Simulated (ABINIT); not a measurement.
# Be2C (Fm-3m): G0W0 in ABINIT against the screening cutoff in the self-energy, part 2 of 2

Aim: move the screening cutoff in the self-energy of a G0W0 run on Be2C (Fm-3m) over a wide range.

ABINIT 10.8.3; PBE and many-body steps on it, plane waves. Known limits of the many-body steps: not at the basis limit; coarse k mesh.

So far. Step 2 (Screening, 4×4×4 mesh, 66 bands, screening to 217.7 eV): Local fields lower ε∞ by 8 %. On a Γ-centred mesh this coarse the value itself is usually too large, while a short band sum pulls it down. Step 5 (2.8 Ha): The gap on the mesh goes from 1.17 eV to 1.54 eV, a correction of +0.37 eV.

The database entry behind the starting cell differs from later determinations by our own check (0.1 to 0.3 % short, probably kX units), so it need not match the best structure at ambient conditions.

## 6. 4 Ha

Level of this step: G0W0 on PBE, plane waves, norm-conserving pseudopotentials (ABINIT).

The input, run.abi:

```
acell 3*1.0 Angstrom
rprim 
  -0.000000000000 2.165000000000 2.165000000000
  2.165000000000 0.000000000000 2.165000000000
  2.165000000000 2.165000000000 -0.000000000000
ntypat 2
znucl 4 6
natom 3
typat 1 1 2
xred 
  0.250000000000 0.250000000000 0.250000000000
  0.750000000000 0.750000000000 0.750000000000
  0.000000000000 0.000000000000 0.000000000000
pp_dirpath "pseudos"
pseudos "Be.upf, C.upf"
ecut 38
ngkpt 4 4 4
nshiftk 1
shiftk 0 0 0
kptopt 1
chksymbreak 0
istwfk *1
occopt 1
irdwfk 1
optdriver 4
nband 66
gwcalctyp 0
ecutsigx 38
symsigma 1
nkptgw 2
kptgw 
  0.0000000000 0.0000000000 0.0000000000
  0.5000000000 0.5000000000 0.0000000000
bdgw 
  4 9
  5 8
ecuteps 4
irdscr 1
ppmodel 1
indata_prefix "in"
outdata_prefix "out"
tmpdata_prefix "tmp"
```

Command:

```
$ OMP_NUM_THREADS=1 mpirun -n 4 abinit run.abi > log
```

The program printed:

```text
.Version 10.8.3 of ABINIT. v10.8.2 released Aug 2026.

 Symmetries : space group Fm -3 m (#225); Bravais cF (face-center cubic)
[... echo of the input left out ...]
== DATASET  1 ==================================================================
-   mpi_nproc: 4, omp_nthreads: 1 (-1 if OMP is not activated)

--- !DatasetInfo
iteration_state: {dtset: 1, }
dimensions: {natom: 3, nkpt: 8, mband: 66, nsppol: 1, nspinor: 1, nspden: 1, mpw: 1540, }
cutoff_energies: {ecut:  38.0, pawecutdg:  -1.0, }
[...]
Band     E0 <VxcDFT>   SigX SigC(E0)      Z dSigC/dE  Sig(E)    E-E0       E
[...]
7   9.189 -11.110  -6.719  -4.059   0.827  -0.210 -10.836   0.274   9.464
        8  13.803 -12.523  -6.887  -4.892   0.819  -0.221 -11.914   0.610  14.412

== END DATASET(S) ==============================================================
================================================================================

 -outvars: echo values of variables after computation  --------
           etotal      0.0000000000E+00
            nband          66
             nkpt           8
          spgroup         225
 [... the other variables as echoed above ...]

 Calculation completed.
```

Run time: 2.2 s. Hardware: 4 MPI ranks of Arm Neoverse V2, shared host; peak memory 0.12 GiB; 8.4 s of CPU time.

Numbers from this step:

```
G0W0 gap on the points computed              : 1.725 eV
starting gap on the mesh                     : 1.174 eV
k of the valence top                         : 0, 0, 0
k of the conduction bottom                   : 0.5, 0.5, 0
least direct G0W0 gap on the computed points : 5.125 eV
```

Against the run before, the gap moves by +0.184 eV.

## 7. 6 Ha

run.abi, as its differences from that of step 6:

```diff
@@ -36,3 +36,3 @@
   5 8
-ecuteps 4
+ecuteps 6
 irdscr 1
```

The program printed:

```text
.Version 10.8.3 of ABINIT. v10.8.2 released Aug 2026.

 Symmetries : space group Fm -3 m (#225); Bravais cF (face-center cubic)
[... echo of the input left out ...]
== DATASET  1 ==================================================================
-   mpi_nproc: 4, omp_nthreads: 1 (-1 if OMP is not activated)

--- !DatasetInfo
iteration_state: {dtset: 1, }
dimensions: {natom: 3, nkpt: 8, mband: 66, nsppol: 1, nspinor: 1, nspden: 1, mpw: 1540, }
cutoff_energies: {ecut:  38.0, pawecutdg:  -1.0, }
[...]
Band     E0 <VxcDFT>   SigX SigC(E0)      Z dSigC/dE  Sig(E)    E-E0       E
[...]
7   9.189 -11.110  -6.719  -4.076   0.826  -0.211 -10.850   0.260   9.449
        8  13.803 -12.523  -6.887  -4.903   0.819  -0.221 -11.923   0.600  14.403

== END DATASET(S) ==============================================================
================================================================================

 -outvars: echo values of variables after computation  --------
           etotal      0.0000000000E+00
            nband          66
             nkpt           8
          spgroup         225
 [... the other variables as echoed above ...]

 Calculation completed.
```

The job ended after 2.8 s (4 MPI ranks; peak memory 0.12 GiB; 11 s of CPU time).

This step gave:

| Property | Result |
| --- | --- |
| G0W0 gap on the points computed | 1.765 eV |
| starting gap on the mesh | 1.174 eV |
| k of the valence top | 0, 0, 0 |
| k of the conduction bottom | 0.5, 0.5, 0 |
| least direct G0W0 gap on the computed points | 5.170 eV |

Against the run before, the gap moves by +0.040 eV.

## 8. 8 Ha

run.abi, as its differences from that of step 7:

```diff
@@ -36,3 +36,3 @@
   5 8
-ecuteps 6
+ecuteps 8
 irdscr 1
```

The program printed:

```text
.Version 10.8.3 of ABINIT. v10.8.2 released Aug 2026.

 Symmetries : space group Fm -3 m (#225); Bravais cF (face-center cubic)
[... echo of the input left out ...]
== DATASET  1 ==================================================================
-   mpi_nproc: 4, omp_nthreads: 1 (-1 if OMP is not activated)

--- !DatasetInfo
iteration_state: {dtset: 1, }
dimensions: {natom: 3, nkpt: 8, mband: 66, nsppol: 1, nspinor: 1, nspden: 1, mpw: 1540, }
cutoff_energies: {ecut:  38.0, pawecutdg:  -1.0, }
[...]
Band     E0 <VxcDFT>   SigX SigC(E0)      Z dSigC/dE  Sig(E)    E-E0       E
[...]
7   9.189 -11.110  -6.719  -4.083   0.826  -0.211 -10.856   0.254   9.444
        8  13.803 -12.523  -6.887  -4.900   0.819  -0.221 -11.920   0.603  14.405

== END DATASET(S) ==============================================================
================================================================================

 -outvars: echo values of variables after computation  --------
           etotal      0.0000000000E+00
            nband          66
             nkpt           8
          spgroup         225
 [... the other variables as echoed above ...]

 Calculation completed.
```

The job ended after 3.7 s (4 MPI ranks; peak memory 0.48 GiB).

Numbers from this step:

| Item | Value |
| --- | --- |
| G0W0 gap on the points computed | 1.774 eV |
| starting gap on the mesh | 1.174 eV |
| k of the valence top | 0, 0, 0 |
| k of the conduction bottom | 0.5, 0.5, 0 |
| least direct G0W0 gap on the computed points | 5.186 eV |

Against the run before, the gap moves by +0.009 eV.

## 9. Side by side

Times are wall times on 4 MPI ranks of Arm Neoverse V2, shared host, good to a factor of about two. A run's time includes the screening step that it read.

```tsv
run	mesh	bands	screening cutoff (eV)	DFT gap (eV)	gap on the mesh (eV)	direct (eV)	ε∞ used	time
0.8 Ha	4×4×4	66	21.8	1.174	2.018	5.720	8.27	7.2 s
1.6 Ha	4×4×4	66	43.5	1.174	1.481	4.961	8.27	7.2 s
2.8 Ha	4×4×4	66	76.2	1.174	1.541	4.991	8.27	7.4 s
4 Ha	4×4×4	66	108.8	1.174	1.725	5.125	8.27	7.6 s
6 Ha	4×4×4	66	163.3	1.174	1.765	5.170	8.27	8.2 s
8 Ha	4×4×4	66	217.7	1.174	1.774	5.186	8.27	9.1 s
```

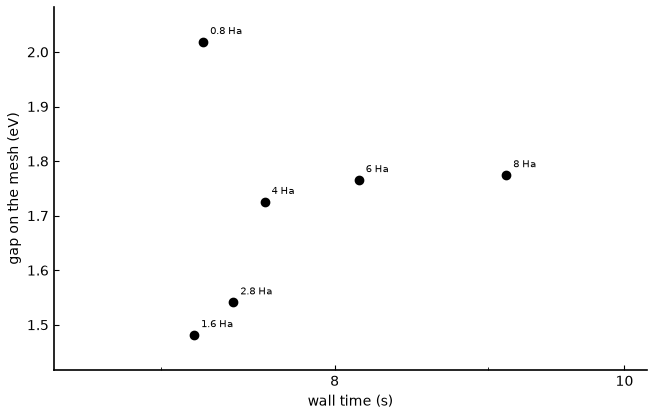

Result against wall time.

## 10. Summary of results

```yaml
0p8_ha: 2.018 eV
1p6_ha: 1.481 eV
2p8_ha: 1.541 eV
4_ha: 1.725 eV
6_ha: 1.765 eV
8_ha: 1.774 eV
known_limits: not at the basis limit; coarse k mesh
```

What this shows: The setting moved: screening cutoff in the self-energy. From 0.8 Ha to 8 Ha the gap moves by −0.24 eV, not steadily: it passes through 1.48 eV. It holds to 0.03 eV from 6 Ha on. Bands and screening cutoff are coupled, so a series along one setting does not show full convergence. Bands and cutoff are finite, so the gap is not at the basis limit. The miss can reach some tenths of an eV and take either sign; the mesh is an error of its own. In the G0W0 runs levels were corrected at 2 k points alone, so a gap called «on the mesh» is the least over those, and an edge elsewhere would be missed. The 4×4×4 mesh is coarse for this cell, which bears on the long-range parts of exchange and screening.

[Paths, hosts, dates, memory and timing lines, banners, echoed tables and standing remarks are left out of the program output.]

[Logs are printed without paths, hosts, clocks, repeated set-up lines and the standing remarks that a program may print on its own settings, such as how far it seeks lower states.]

[Runs of the session that timed out or met a known fault of the program may be left out.]

[Hosts, paths, dates, database ids (printed as entryN), source tags and the programs' standing remarks are cut or masked in the printed files.]

[G0W0 gaps are taken among the corrected bands and points alone; a level outside them can change the order at an edge.]

[Where the unnamed code stands beside ABINIT at settings called matched, ABINIT's density can come from a denser mesh and the files from another edition; pairs whose starting gaps differed by over 0.03 eV were left out, so agreement reads better than it is.]
